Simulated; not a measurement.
# Bands by layer and vacuum level of the (111) face of fcc Cu (9-atom slab), part 2 of 3

Wanted: the bands by layer, the work function or ionisation potential, and valence spectra of the (111) face of fcc Cu (9-atom slab).

From the literature, measured:
- Work function, clean Cu(111) surface: 4.7 eV (secondary electron cutoff in photoemission; sputtered and annealed single crystal; 300 K). “Interplay of Adsorption Geometry and Work Function Evolution at the TCNE/Cu(111) Interface”, 2023, pmc:10749461.
- Band energy, Shockley surface state onset of bare Cu(111) relative to Fermi level: -455 meV (STS (dI/dV); sputtered and annealed Cu(111) single crystal, bare region; 1.4 K). “Local stiffness and work function variations of hexagonal boron nitride on Cu(111)”, 2021, pmc:8218540.
- Band energy, Shockley surface state, binding energy of band minimum below Fermi level: 390 meV (photoemission; flat Cu(111), quoted for comparison; Comparison value quoted in passing; measurement temperature not given). Quoted in “The Nature of Surface States on Vicinal Cu (775): An STM and Photoemission Study”, 2014, arxiv:1405.5823.

DFT, PBEsol, plane-wave PAW, default files, scalar-relativistic.

So far, work function, upper face (eV): step 3 (relaxing the atoms) 4.92.

**4. Layer-resolved bands, DOS and potential**

This is the main run. States are solved along the surface zone's path and weighed by where they lie along the normal, since photoemission sees the top layers.

Contents of input.yaml:

```yaml
crystal:
  lattice:
    - [2.556191014, 0.0, 0.0]
    - [1.278095507, 2.213726355, 0.0]
    - [0.0, 0.0, 29.696969785]
  atoms:
    - { symbol: Cu, position: [0.0, 0.0, 0.7741940783] }
    - { symbol: Cu, position: [0.3333333333, 0.3333333333, 0.7065149177] }
    - { symbol: Cu, position: [0.6666666667, 0.6666666667, 0.6384484274] }
    - { symbol: Cu, position: [0.0, 0.0, 0.570280612] }
    - { symbol: Cu, position: [0.3333333333, 0.3333333333, 0.5] }
    - { symbol: Cu, position: [0.6666666667, 0.6666666667, 0.429719388] }
    - { symbol: Cu, position: [0.0, 0.0, 0.3615515726] }
    - { symbol: Cu, position: [0.3333333333, 0.3333333333, 0.2934850823] }
    - { symbol: Cu, position: [0.6666666667, 0.6666666667, 0.2258059217] }
kpoints:
  mp_grid: { grid: [18, 18, 1] }
scf:
  occupations: { method: fermi_dirac, width: 0.05 }
  n_extra_bands: 9
hamiltonian:
  xc: pbesol
  pseudopotentials: { kind: paw }
output:
  forces: true
  write_potential: true
  volumetric_format: []
  efg: { contact_densities: true }
  dos:
    projected: true
    de: 0.05
    e_range: [-30, 12]
    method: { smearing: { sigma: 0.15, scheme: gaussian } }
  eigenstates:
    kpoints:
      - [-0.33333333, 0.33333333, 0.0]
      - [-0.36666667, 0.31666667, 0.0]
      - [-0.4, 0.3, 0.0]
      - [-0.43333333, 0.28333333, 0.0]
      - [-0.46666667, 0.26666667, 0.0]
      - [0.5, 0.25, 0.0]
      # [... 40 more points ...]
      - [-0.36666667, 0.26666667, 0.0]
      - [-0.35, 0.3, 0.0]
    e_range: [-8.0, 4.0]
    unfold:
      supercell_matrix: [[1, 0, 0], [0, 1, 0], [0, 0, 1]]
      layers:
        axis: 3
        edges: [0.091112, 0.327518, 0.398287, 0.601713, 0.672481, 0.908887]
```

Run with:

```console
$ dft run input.yaml --threads 4 --pin off --max-ram 12288MiB --backend cpu --events-out ev --progress --plain --runs-dir out
```

Numbers of over 12 decimals in the logs are rounded to 6 here.

The program printed:

```text
[...]
Crystal: 9 atoms, lattice volume = 168.046 Å³
Basis set: ecut = 420 eV, 3357 PW (Γ), exchange–correlation on 36×36×400 points (8 copies of the dense FFT grid, shifted against one another)
Bands: 95, of which v1, the nominal top of the filled ones, is band 86 counted from 1 (85 counted from 0)
Symmetry: 12 space group operations
[...]
k-points: 37 of 324
[...]
SCF iter   1: F=—  HF=-59297.798658 eV  |F-HF|=—  |Δ(HF+E_count)|=         —  Δρ=1.69e-2  dr2=3.07e-1  ethr=1.77e-3  ⟨swp⟩=6.0  Hψ=13055  notcnv=0  defer=7
[...]
SCF iter  10: F=-59297.740362 eV  HF=-59297.740362 eV  |F-HF|=1.30e-8  |Δ(HF+E_count)|=   2.24e-7  Δρ=6.25e-6  dr2=5.22e-8  ethr=5.85e-11  ⟨swp⟩=16.0  Hψ=30303  notcnv=0
SCF 1 converged in 10 iterations: F = -59297.740362 eV  dr2 = 5.22e-8
[...]
SCF converged after 10 iterations
Free energy (F): -59297.740362 eV
[...]
Internal energy: -59297.711168 eV  (E = F + TS)
E sigma→0 (E₀):  -59297.725765 eV
Entropy (-TS):   -0.029195 eV (-3.244 meV/atom)
Fermi energy:    8.732809 eV
[...]
--- Forces (eV/Å), atoms counted from 1 ---
  atom   1  Cu     0.00000000     0.00000000     0.00304246
  atom   2  Cu     0.00000000    -0.00000000     0.02716886
  atom   3  Cu    -0.00000000     0.00000000    -0.00217393
  atom   4  Cu    -0.00000000    -0.00000000    -0.24420069
  atom   5  Cu    -0.00000000     0.00000000     0.00000000
  atom   6  Cu     0.00000000     0.00000000     0.24420069
  atom   7  Cu     0.00000000    -0.00000000     0.00217393
  atom   8  Cu    -0.00000000     0.00000000    -0.02716886
  atom   9  Cu     0.00000000    -0.00000000    -0.00304246
  max |Σ_I F_I| component: 5.64e-18 eV/Å
--- PAW observables at the nuclei: V_zz in 10²¹ V/m², potentials from the cell's mean, atoms counted from 1 ---
  atom   1  Cu V_zz =    +1.794221   η = 0.0000   by run symmetry: allowed
            electrostatic potential = -3753.807013 V   contact ρ = 147258.036719 e/Å³
  atom   2  Cu V_zz =    +0.200180   η = 0.0000   by run symmetry: allowed
            electrostatic potential = -3753.571595 V   contact ρ = 147256.899636 e/Å³
  atom   3  Cu V_zz =    +0.366423   η = 0.0000   by run symmetry: allowed
            electrostatic potential = -3753.569122 V   contact ρ = 147257.271617 e/Å³
  atom   4  Cu V_zz =    -0.180452   η = 0.0000   by run symmetry: allowed
            electrostatic potential = -3753.576165 V   contact ρ = 147256.767214 e/Å³
  atom   5  Cu V_zz =    +0.193261   η = 0.0000   by run symmetry: allowed
            electrostatic potential = -3753.599726 V   contact ρ = 147256.474078 e/Å³
  atom   6  Cu V_zz =    -0.180452   η = 0.0000   by run symmetry: allowed
            electrostatic potential = -3753.576165 V   contact ρ = 147256.767214 e/Å³
  atom   7  Cu V_zz =    +0.366423   η = 0.0000   by run symmetry: allowed
            electrostatic potential = -3753.569122 V   contact ρ = 147257.271617 e/Å³
  atom   8  Cu V_zz =    +0.200180   η = 0.0000   by run symmetry: allowed
            electrostatic potential = -3753.571595 V   contact ρ = 147256.899636 e/Å³
  atom   9  Cu V_zz =    +1.794221   η = 0.0000   by run symmetry: allowed
            electrostatic potential = -3753.807013 V   contact ρ = 147258.036719 e/Å³
--- Band table (eV; the first three rows and the last of 37) ---
  k-point 0: bands = [... 82 lower, 6.9000, 7.0128, 7.0128, 7.1409, 7.1409, 7.1655, 7.1655, 8.1451, ... 5 higher]
  k-point 1: bands = [... 82 lower, 6.9261, 6.9902, 7.0148, 7.1075, 7.1428, 7.1680, 7.4943, 8.4128, ... 5 higher]
  k-point 2: bands = [... 82 lower, 6.8762, 7.0200, 7.0385, 7.1483, 7.1751, 7.4307, 8.0426, 8.9810, ... 5 higher]
  k-point 36: bands = [... 82 lower, 11.9189, 11.9189, 12.0445, 12.0612, 12.0612, 12.3513, 12.3513, 12.9841, ... 5 higher]
```

Elapsed: 45 s, on 4 threads of Arm Neoverse N1, shared host; peak memory 1 GiB.

Numbers from this step:

```
free energy                                    : -59297.7404 eV
energy at zero smearing                        : -59297.7258 eV
smearing term TS                               : 0.02919 eV
Fermi energy                                   : 8.733 eV
zero of energy                                 : Fermi level
share of occupied states in no projected shell : 0.0145 of the occupied states in the window
DOS at the Fermi level                         : 3.308 states/eV/cell
work function, upper face                      : 4.882 eV
work function, lower face                      : 4.882 eV
```

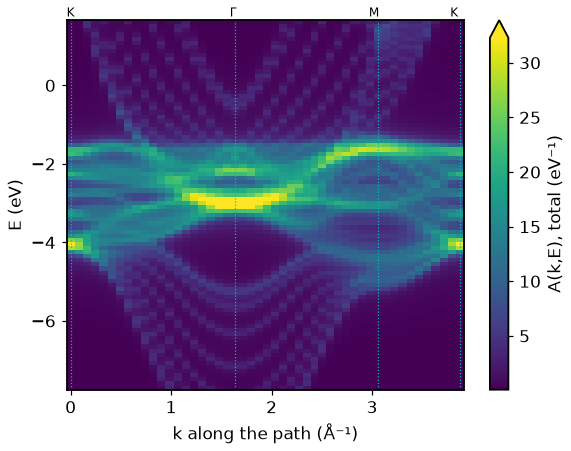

A(k,E), total over k along the path and E. Zero: Fermi level.

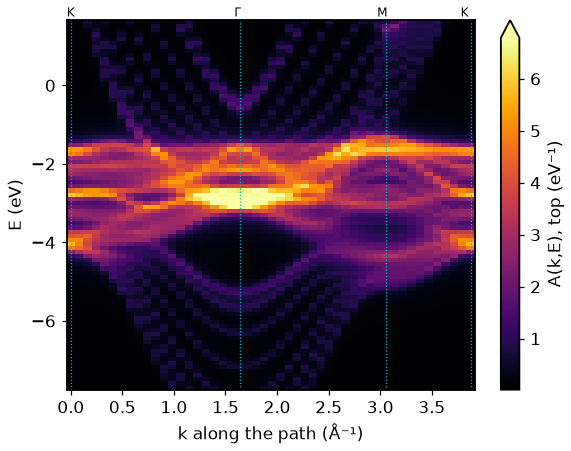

A(k,E), top over k along the path and E. Zero: Fermi level.

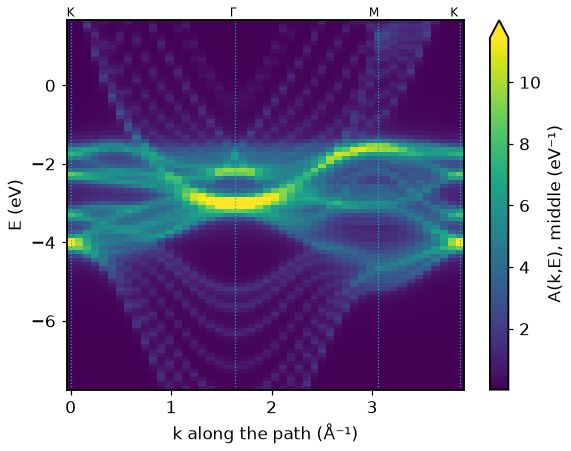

A(k,E), middle over k along the path and E. Zero: Fermi level.

Peaks of A(k,E) at the labelled points: for each region the eleven nearest the zero at most, each over 6 % of that point's highest, and the highest may be left out; weight and spread sum the levels within three half widths or 0.3 eV, so near peaks share levels. Peaks of the spectral function, the first 40 of 78 rows:

| point | weight on | E (eV) | A (1/eV) | weight near the peak | rms spread of levels (eV) |
| --- | --- | --- | --- | --- | --- |
| K | total | -4.06 | 33.03 | 17 | 0.121 |
| K | total | -3.26 | 17.62 | 7 | 0.072 |
| K | total | -2.76 | 14.41 | 4 | 0.024 |
| K | total | -2.28 | 21.28 | 8 | 0.089 |
| K | total | -1.68 | 23.74 | 9 | 0.057 |
| K | top | -4 | 5.879 | 3.432 | 0.144 |
| K | top | -3.78 | 4.338 | 2.447 | 0.113 |
| K | top | -3.32 | 2.696 | 1.066 | 0.08 |
| K | top | -3.22 | 2.78 | 1.066 | 0.08 |
| K | top | -2.76 | 6.334 | 1.978 | 0.024 |
| K | top | -2.26 | 2.851 | 1.461 | 0.097 |
| K | top | -2.08 | 3.854 | 1.461 | 0.097 |
| K | top | -1.68 | 5.77 | 2.063 | 0.051 |
| K | middle | -4 | 11.74 | 5.804 | 0.098 |
| K | middle | -3.32 | 8.035 | 3.085 | 0.063 |
| K | middle | -2.3 | 9.424 | 3.049 | 0.041 |
| K | middle | -1.76 | 7.454 | 2.945 | 0.063 |
| Γ | total | -7.16 | 3.317 | 1 | 0 |
| Γ | total | -6.32 | 3.459 | 1 | 0 |
| Γ | total | -5.66 | 3.813 | 1 | 0 |
| Γ | total | -5.28 | 5.16 | 2 | 0.059 |
| Γ | total | -3.06 | 43.85 | 20 | 0.099 |
| Γ | total | -2.2 | 27.93 | 10 | 0.073 |
| Γ | total | -1.86 | 17.45 | 13 | 0.206 |
| Γ | total | -1.6 | 17.51 | 9 | 0.121 |
| Γ | total | -0.58 | 4.359 | 2 | 0.099 |
| Γ | total | -0.4 | 4.254 | 2 | 0.099 |
| Γ | top | -7.16 | 0.665 | 0.199 | 0 |
| Γ | top | -6.32 | 0.742 | 0.213 | 0 |
| Γ | top | -5.66 | 1.04 | 0.28 | 0 |
| Γ | top | -5.3 | 1.318 | 0.462 | 0.056 |
| Γ | top | -3.02 | 7.891 | 5.157 | 0.158 |
| Γ | top | -2.74 | 7.547 | 3.737 | 0.13 |
| Γ | top | -2.16 | 5.367 | 2.253 | 0.116 |
| Γ | top | -1.84 | 3.655 | 2.829 | 0.172 |
| Γ | top | -1.6 | 5.327 | 2.324 | 0.115 |
| Γ | top | -0.58 | 1.72 | 0.798 | 0.099 |
| Γ | top | -0.4 | 1.573 | 0.798 | 0.099 |
| Γ | middle | -6.32 | 1.188 | 0.346 | 0 |
| Γ | middle | -5.66 | 1.391 | 0.384 | 0 |

The DOS has structure finer than the step of the table below, so its rows give means over 1 eV, whole bins alone (the curve runs from -11.3 to 5.08 eV). Peaks (eV: height): total -2.9: 34.6, -1.6: 40.4; Cu 3d -2.9: 33.4, -1.6: 39.7; Cu 4s -6.8: 1.57, -6.1: 1.75, -4.9: 2.13, 0.9: 1.57; Cu 4p* 1.9: 1.64, 2.8: 1.82, 3.8: 1.37, 4.2: 1.47.

* holds the states left over by the projection beside any projected weight of its own. DOS against E, zero at the Fermi level; means over each step; values in states/eV/cell:

| E (eV) | total | Cu 3d | Cu 4s | Cu 4p* |
| --- | --- | --- | --- | --- |
| -10 | 0.0107 | 0 | 0.0107 | 3.9e-5 |
| -9 | 0.430 | 0.00198 | 0.425 | 0.00264 |
| -8 | 0.861 | 0.0234 | 0.829 | 0.00854 |
| -7 | 1.28 | 0.115 | 1.15 | 0.0175 |
| -6 | 2.14 | 0.573 | 1.52 | 0.0385 |
| -5 | 7.51 | 5.52 | 1.90 | 0.100 |
| -4 | 17.8 | 16.9 | 0.599 | 0.244 |
| -3 | 29.1 | 28.0 | 0.718 | 0.408 |
| -2 | 32.1 | 31.4 | 0.549 | 0.190 |
| -1 | 6.25 | 4.99 | 1.03 | 0.230 |
| 0 | 2.80 | 0.963 | 1.24 | 0.606 |
| 1 | 2.56 | 0.498 | 1.12 | 0.944 |
| 2 | 2.44 | 0.280 | 0.881 | 1.28 |
| 3 | 1.89 | 0.133 | 0.491 | 1.26 |
| 4 | 1.98 | 0.124 | 0.694 | 1.16 |

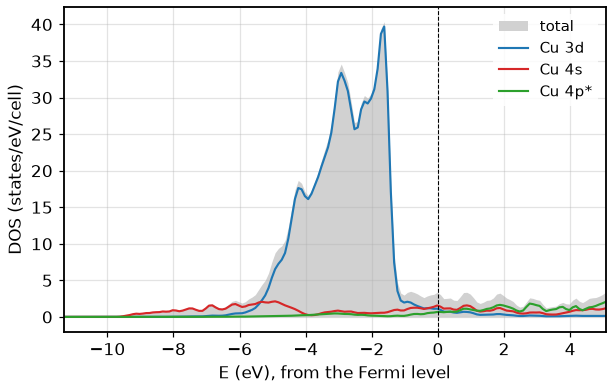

DOS against E.

Sums over each group's atoms; a table of it gives point samples, which can step over narrow peaks. The DOS of the group by E, zero at the Fermi level; 7 of 10 lines; values in states/eV:

| E (eV) | other layers: Cu 3d | layer 1: Cu 3d | layer 2: Cu 3d | middle: Cu 3d | layer 3: Cu 3d | other layers: Cu 4s | layer 1: Cu 4s |
| --- | --- | --- | --- | --- | --- | --- | --- |
| -10 | 0 | 0 | 0 | 0 | 0 | 3.3e-5 | 8.4e-7 |
| -9 | 7.5e-4 | 1.7e-4 | 1.3e-4 | 1.8e-4 | 1.2e-4 | 0.260 | 0.0127 |
| -8 | 0.0122 | 0.00200 | 0.00206 | 0.00186 | 0.00251 | 0.463 | 0.0479 |
| -7 | 0.0635 | 0.00950 | 0.0112 | 0.0148 | 0.0180 | 0.656 | 0.0940 |
| -6 | 0.292 | 0.0356 | 0.0573 | 0.0485 | 0.0707 | 0.877 | 0.140 |
| -5 | 3.13 | 0.248 | 0.769 | 0.553 | 0.784 | 1.12 | 0.213 |
| -4 | 9.46 | 1.27 | 2.17 | 2.04 | 1.85 | 0.210 | 0.0817 |
| -3 | 17.5 | 3.40 | 3.39 | 3.46 | 3.57 | 0.444 | 0.110 |
| -2 | 17.0 | 4.19 | 3.06 | 3.33 | 3.09 | 0.284 | 0.109 |
| -1 | 1.15 | 0.235 | 0.210 | 0.242 | 0.235 | 0.537 | 0.129 |
| 0 | 0.554 | 0.118 | 0.112 | 0.120 | 0.111 | 0.733 | 0.215 |
| 1 | 0.308 | 0.0640 | 0.0646 | 0.0679 | 0.0614 | 0.698 | 0.188 |
| 2 | 0.178 | 0.0362 | 0.0359 | 0.0322 | 0.0393 | 0.554 | 0.125 |
| 3 | 0.0877 | 0.0175 | 0.0175 | 0.0165 | 0.0178 | 0.331 | 0.0702 |
| 4 | 0.0767 | 0.00732 | 0.0118 | 0.0224 | 0.0166 | 0.417 | 0.0420 |

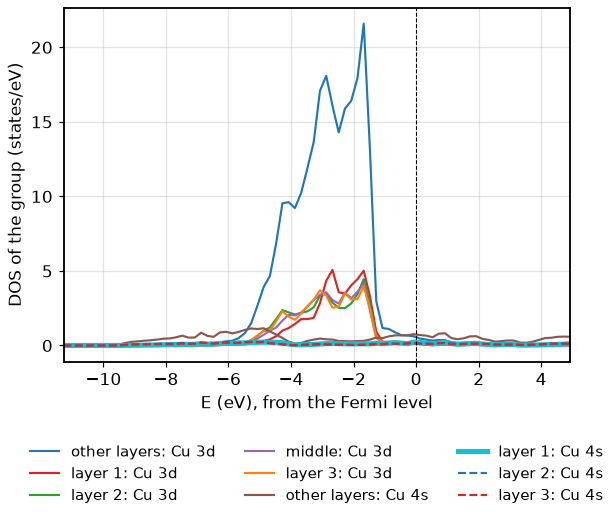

DOS of the group against E.

This run's widths, added to any smearing of the DOS itself: Gaussian 0.1 eV, Lorentzian 0.05 eV. Intensity against binding energy, zero at the Fermi level; values in % of the maximum within 13 eV:

| binding energy (eV) | 21.2 eV | 60 eV | 1486.7 eV | 5414.7 eV | 8047.8 eV |
| --- | --- | --- | --- | --- | --- |
| 0 | 2.18 | 1.91 | 2.96 | 13.1 | 24.3 |
| 2 | 81.8 | 83.1 | 81.4 | 82.0 | 82.6 |
| 4 | 41.4 | 35.2 | 43.9 | 46.8 | 49.1 |
| 6 | 1.83 | 1.41 | 3.57 | 23.4 | 45.8 |
| 8 | 0.322 | 0.213 | 1.26 | 12.6 | 25.3 |
| 10 | 0.0403 | 0.0363 | 0.0506 | 0.162 | 0.287 |

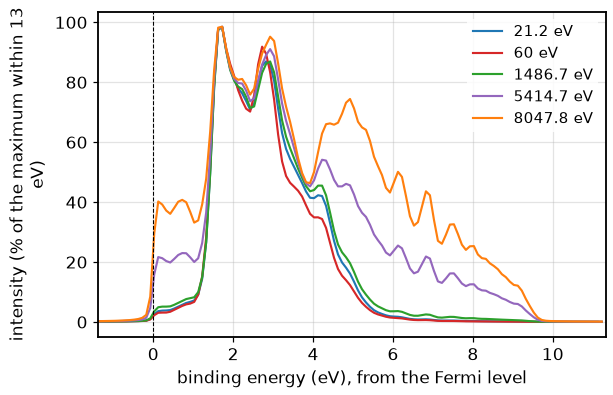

Intensity against binding energy.

Maxima picked by a test of local sharpness, so broad peaks and shoulders can be missing; peaks within 0.45 eV of a curve's cut are left out. Valence peaks, by row:

| photon energy (eV) | binding energy (eV) | height (% of the maximum within 13 eV) | main shell | its share (%) |
| --- | --- | --- | --- | --- |
| 21.2 | 4.15 | 42.49 | Cu 3d | 99.36 |
| 21.2 | 2.8 | 86.95 | Cu 3d | 99.59 |
| 21.2 | 1.65 | 100 | Cu 3d | 99.8 |
| 60 | 2.75 | 92.17 | Cu 3d | 99.87 |
| 60 | 1.65 | 100 | Cu 3d | 99.9 |
| 1487 | 4.2 | 45.87 | Cu 3d | 97.54 |
| 1487 | 2.9 | 87.15 | Cu 3d | 98.72 |
| 1487 | 1.7 | 100 | Cu 3d | 99.18 |
| 5415 | 8 | 12.82 | Cu 4s | 98.91 |
| 5415 | 7.5 | 16.49 | Cu 4s | 98.49 |
| 5415 | 6.85 | 22.2 | Cu 4s | 97.44 |
| 5415 | 6.15 | 25.65 | Cu 4s | 94.71 |
| 5415 | 4.85 | 46.23 | Cu 4s | 61.94 |
| 5415 | 4.25 | 54.51 | Cu 3d | 75.51 |
| 5415 | 2.95 | 91.22 | Cu 3d | 86.89 |
| 5415 | 1.7 | 100 | Cu 3d | 91.42 |
| 5415 | 0.8 | 23.1 | Cu 4s | 75.3 |
| 5415 | 0.15 | 21.78 | Cu 4s | 84 |
| 8048 | 8 | 25.82 | Cu 4s | 99.49 |
| 8048 | 7.5 | 33.13 | Cu 4s | 99.3 |
| 8048 | 6.85 | 44.34 | Cu 4s | 98.82 |
| 8048 | 6.15 | 50.43 | Cu 4s | 97.53 |
| 8048 | 4.9 | 74.65 | Cu 4s | 79.74 |
| 8048 | 4.4 | 66.37 | Cu 4s | 52.92 |
| 8048 | 2.95 | 95.63 | Cu 3d | 75.01 |
| 8048 | 2.2 | 81.18 | Cu 3d | 79.69 |
| 8048 | 1.65 | 100 | Cu 3d | 82.53 |
| 8048 | 0.75 | 40.78 | Cu 4s | 87.66 |
| 8048 | 0.15 | 40.35 | Cu 4s | 91.6 |

The planar mean, electrostatic potential oscillates, so the rows of the table below give means over windows of 2.08 Å about each position, cut where the curve ends. Its maxima inside the range that stand out by 2 % of the span (Å: eV): 7.7: -0.350, 9.8: -0.482, 11.7: -0.260, 13.8: 0.212, 15.9: 0.212, 18.0: -0.260, 19.9: -0.482, 22.0: -0.350. Its minima: 6.7: -17.3, 8.8: -17.4, 10.7: -17.4, 12.8: -17.4, 14.8: -17.4, 16.9: -17.4, 19.0: -17.4, 20.9: -17.4, 23.0: -17.3.

From the Fermi level. Table of planar mean, electrostatic potential by z; means over each step:

| z (Å) | planar mean, electrostatic potential (eV) |
| --- | --- |
| 1.04 | 4.88 |
| 3.12 | 4.87 |
| 5.20 | 2.17 |
| 7.28 | -9.15 |
| 9.36 | -9.23 |
| 11.44 | -9.22 |
| 13.52 | -8.68 |
| 15.60 | -8.68 |
| 17.68 | -9.24 |
| 19.76 | -9.30 |
| 21.84 | -9.38 |
| 23.92 | -3.37 |
| 26.00 | 4.83 |
| 28.08 | 4.88 |

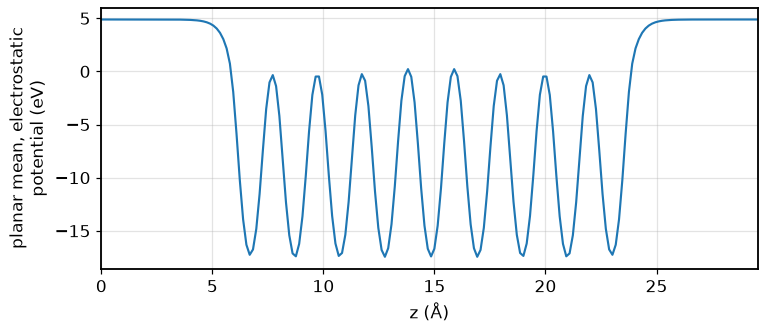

Planar mean, electrostatic potential, plotted against z.

Shapes are the site's partial DOS without matrix elements, which overweights lines from ligand s bands. Table of intensity, Cu L-alpha by emission energy less the core level's binding energy, zero at the Fermi level; read off at these points:

| emission energy less the core level's binding energy (eV) | intensity, Cu L-alpha (% of the unpolarised maximum) |
| --- | --- |
| -11.00 | 0.489 |
| -10.50 | 0.560 |
| -10.00 | 0.648 |
| -9.50 | 0.762 |
| -9.00 | 0.914 |
| -8.50 | 1.13 |
| -8.00 | 1.44 |
| -7.50 | 1.92 |
| -7.00 | 2.69 |
| -6.50 | 3.98 |
| -6.00 | 6.51 |
| -5.50 | 12.3 |
| -5.00 | 25.1 |
| -4.50 | 44.2 |
| -4.00 | 61.3 |
| -3.50 | 77.1 |
| -3.00 | 97.2 |
| -2.82 | 99.9 |
| -2.50 | 98.2 |
| -2.00 | 99.7 |
| -1.50 | 75.3 |
| -1.00 | 27.4 |
| -0.50 | 13.3 |
| 0.00 | 7.32 |
| 0.50 | 3.99 |
| 1.00 | 2.68 |

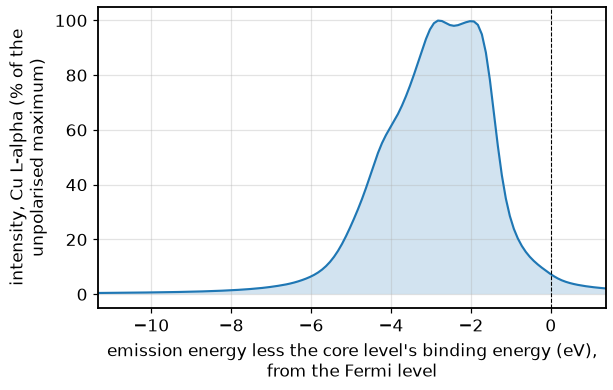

Intensity, Cu L-alpha, plotted against emission energy less the core level's binding energy.

(Continued in part 3 of 3.)

[Logs are printed without paths, hosts, clocks, repeated set-up lines and the standing remarks that a program may print on its own settings, such as how far it seeks lower states.]

[Hosts, paths, dates, database ids (printed as entryN), source tags and the programs' standing remarks are cut or masked in the printed files.]

[Maps of the electrostatic potential energy from the program leave out the sawtooth potential of an applied field or a dipole correction, so their vacuum need not be flat; work functions include it.]
